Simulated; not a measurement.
**Al2H (quartet): inputs that go wrong at distance Al1–H3 = 3.477 Å**

2 inputs are run for Al2H (quartet) as typed; the log has to tell whether the result can be used and what must change.

Method: the settings change from run to run; program: unnamed code, Gaussian basis.

19 further runs of the same task are left out: 17 that didn't finish, 2 set aside as unsound or not needed.

**1. The system**

The geometry derives from a PBE0/def2-TZVP stationary point (not a proven minimum). One bond is set to the value named and the two fragments are kept rigid.

3 atoms, charge 0, spin multiplicity 4.

Atoms are counted from 1 here; the program's logs count them from 0.

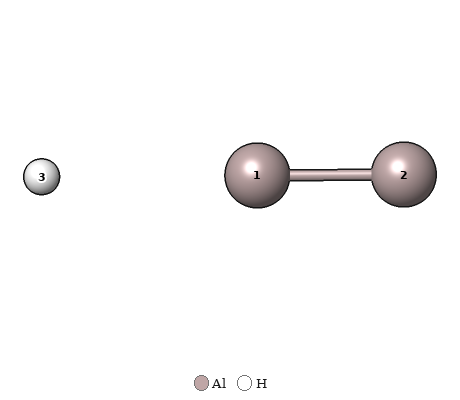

The structure; aluminium light grey, hydrogen white; atoms are numbered from 1 in the order of the file.

Geometry (Å):

```xyz
3
Al2H
Al    0.00000    0.00000   -0.37219
Al    0.00000    0.00000   -2.73261
H     0.00000    0.00000    3.10480
```

**2. Try 1**

File in.yaml:

```yaml
crystal:
  periodic: [false, false, false]
  atoms:
    - {symbol: Al, position_ang: [0.000000, 0.000000, -0.372195]}
    - {symbol: Al, position_ang: [0.000000, 0.000000, -2.732611]}
    - {symbol: H, position_ang: [0.000000, 0.000000, 3.104805]}
basis:
  gaussian: {orbitals: def2-TZVP, point_charges: [{charge: 1.00, position_ang: [2.980, -0.938, -0.517]}]}
magnetization: {spin_polarized: false, initial_magnetization: 3}
correlation: {active_space: {ras: {orbitals: [2, 3, 65], electrons: 7, max_holes: 2, max_particles: 2}, fixed_orbitals: true}}
output: {forces: true}
```

The run is started by

```bash
dft run in.yaml --threads 1 --pin off --events-out ev --progress --plain --max-ram 2393MiB
```

What it wrote:

```text
Functional definition: HF
  name "HF"
  cite "Fock, Z. Phys. 61, 126 (1930) doi:10.1007/BF01340294"
  parent pbe
  exchange = exact_x
  correlation = 0
506 factors; integrals over basis functions are off by at most 1.1e-3 eV
mean field evaluation 1: about -13177.5187 eV, gradient 8.3e0 eV
mean field evaluation 2: about -13177.5245 eV, gradient 8.2e0 eV
mean field evaluation 4: about -13178.5075 eV, gradient 1.4e0 eV
mean field evaluation 8: about -13178.5488 eV, gradient 1.5e-2 eV
mean field evaluation 16: about -13178.4089 eV, gradient 2.2e0 eV
mean field evaluation 32: about -13178.5408 eV, gradient 5.4e-1 eV
mean field evaluation 64: about -13178.5561 eV, gradient 1.9e-1 eV
mean field -13178.54882635 eV, -484.3027366273 hartree, gradient 2.5e-6 eV, S^2 3.750000; 8 other end points of the search recorded, 0 dependent functions left out
reference -13178.54882635 eV, -484.3027366273 hartree; 15, 12 occupied and 65, 68 virtual orbitals, 506 factors
Error: with vectors over 237390 determinants and the model space of their search the run needs 2.42 GiB of the host's memory, and 2.33 GiB are given
refused for memory
```

Wall time 10 s (1 thread of Intel Xeon at 2.50GHz, shared host).

**Diagnosis.** The program refused it for memory. The method needs more than --max-ram allows. Cure: a smaller space or basis, or more memory.

**3. Try 2**

File in.yaml:

```yaml
crystal:
  periodic: [false, false, false]
  atoms:
    - {symbol: Al, position_ang: [0.000000, 0.000000, -0.372195]}
    - {symbol: Al, position_ang: [0.000000, 0.000000, -2.732611]}
    - {symbol: H, position_ang: [0.000000, 0.000000, 3.104805]}
basis:
  gaussian: {orbitals: 6-31G}
magnetization: {spin_polarized: false, initial_magnetization: 3}
correlation: {method: sc_nevpt2, electrons: outside_noble_gas, active_space: {window: {electrons: 5, orbitals: 5}, states: [{multiplicity: 4, weights: [1, 1]}], root: 2}}
scf: {lower_state_search: full}
```

The command is unchanged.

What it wrote:

```text
Error: the active space averages no state 2, counted from zero
```

Run time: 0.09 s. Hardware: 1 thread of Intel Xeon at 2.50GHz, shared host.

Diagnosis: The run was refused. The root asked for lies beyond the states averaged. Cure: average more states or name a lower root.

**4. Summary**

```tsv
try	level	ended	cause	time
1	CISD/def2-TZVP	out of memory	the method needs more than --max-ram allows	10 s
2	NEVPT2(5,5)/6-31G	refused	the root asked for lies beyond the states averaged	0.09 s
```

1 out of memory, 1 refused.
